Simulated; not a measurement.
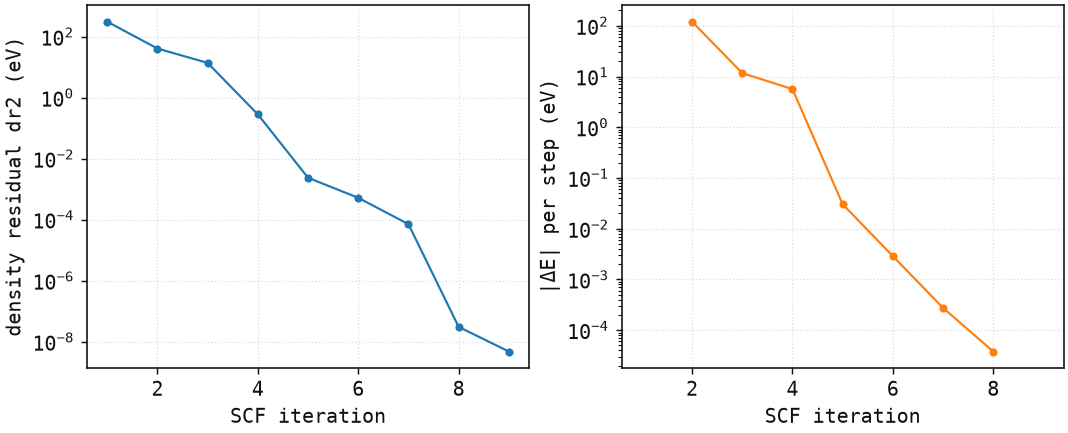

The plot shows the SCF iterations of a calculation: density residual dr2, step-to-step change of the Harris–Foulkes energy. Energy differences below 3 × 10⁻⁶ eV aren't drawn. The starting density is a sum of atomic densities corrected by a trained network.

Mg (2 atoms in the cell, total charge −6), run with an electronic-structure code.

```
crystal:
  lattice:
    - [3.1228070576, 0.0, 0.0]
    - [-1.5614035288, 2.704430243, 0.0]
    - [0.0, 0.0, 5.0178252959]
  atoms:
    - { symbol: Mg, position: [0.3333333333, 0.6666666667, 0.25] }
    - { symbol: Mg, position: [0.6666666667, 0.3333333333, 0.75] }
basis:
  ecutwfc: 500
kpoints:
  mp_grid: { grid: [18, 18, 8] }
hamiltonian:
  xc: r2scan
scf:
  occupations: { method: gaussian, width: 0.1 }
  max_iter: 75
output:
  forces: true
  eigenvalues: true
  stress: true
total_charge: -6
```

Launched with:
```bash
dft run input.yaml --threads 1 --pin off --max-ram 2560MiB --backend cpu --events-out ev --progress --plain --runs-dir out
```

**How did this run end?**

It converged, after 9 iterations. The residual falls at every step.

**Is anything amiss with this input?**

The input holds a fault (a charge that the system can't hold). The SCF closed all the same, which doesn't make the results meaningful for the real system.

Cost: the run behind this (2 atoms in its input) took 16 s (wall time) on one thread of Arm Neoverse V2, with a peak memory of 0.48 GiB. The host was shared, so the time is rough. The program was a development build.
